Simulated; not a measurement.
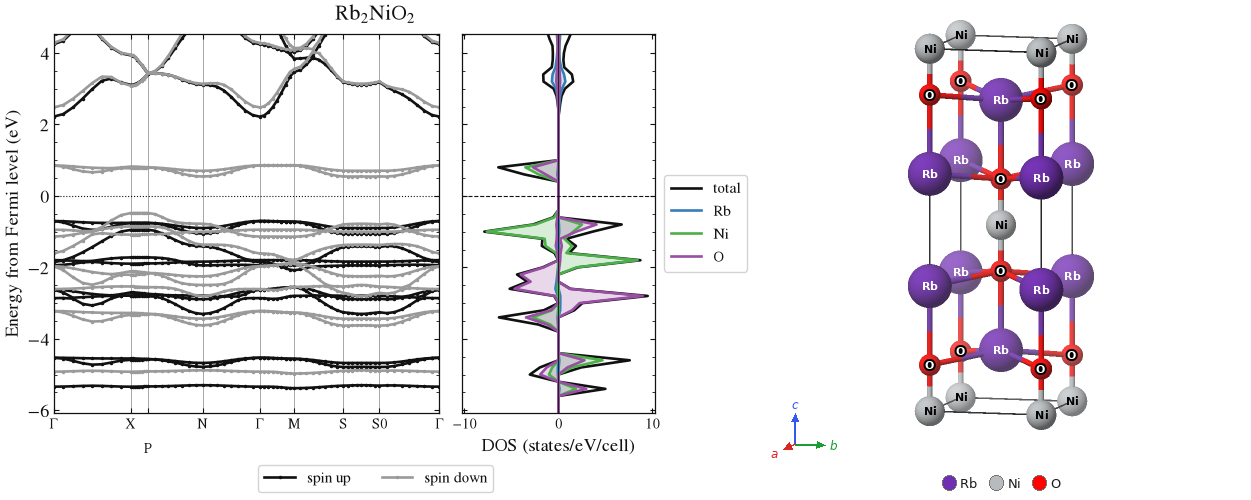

Band structure and density of states, beside the structure. Energies are counted from the Fermi level. The path runs straight from each named point to the next. The partial curves are projected on Löwdin-orthogonalised atomic shells. Spin-down states are drawn negative.

Structure: Rb₂NiO₂, space group I4/mmm (No. 139), 5 atoms in the cell.

Method: DFT, PBE, PAW with the program's default frozen-core files, scalar-relativistic, spin-polarised, 8×8×10 k mesh.

Metal, semiconductor or insulator, and what is the gap?

A semiconductor. The gap along this path is 1.02 eV and indirect, from the valence-band top at P to the conduction-band bottom at N; the smallest direct gap is 1.26 eV, at X. The top filled level has spin down and the bottom empty one spin down.

How wide is the upper valence band?

The upper group of valence states starts about 3.1 eV under the valence-band top (which lies at −0.5 eV on this axis), with a gap beneath it; it holds about 16 electrons a cell.

Is the cell magnetic? Give the net moment.

The two spin channels differ: the cell has a net moment of 2.0 μB, with spin up in the majority.

Gaps of Fe, Co and Ni magnets come out somewhat low on these PAW datasets. The atoms aren't at rest in this cell (largest force 0.8 eV/Å), so the relaxed material can differ.

The run behind this (5 atoms in its input) needed 84 s (wall time) on 2 threads (processor not recorded). The program was a development build.
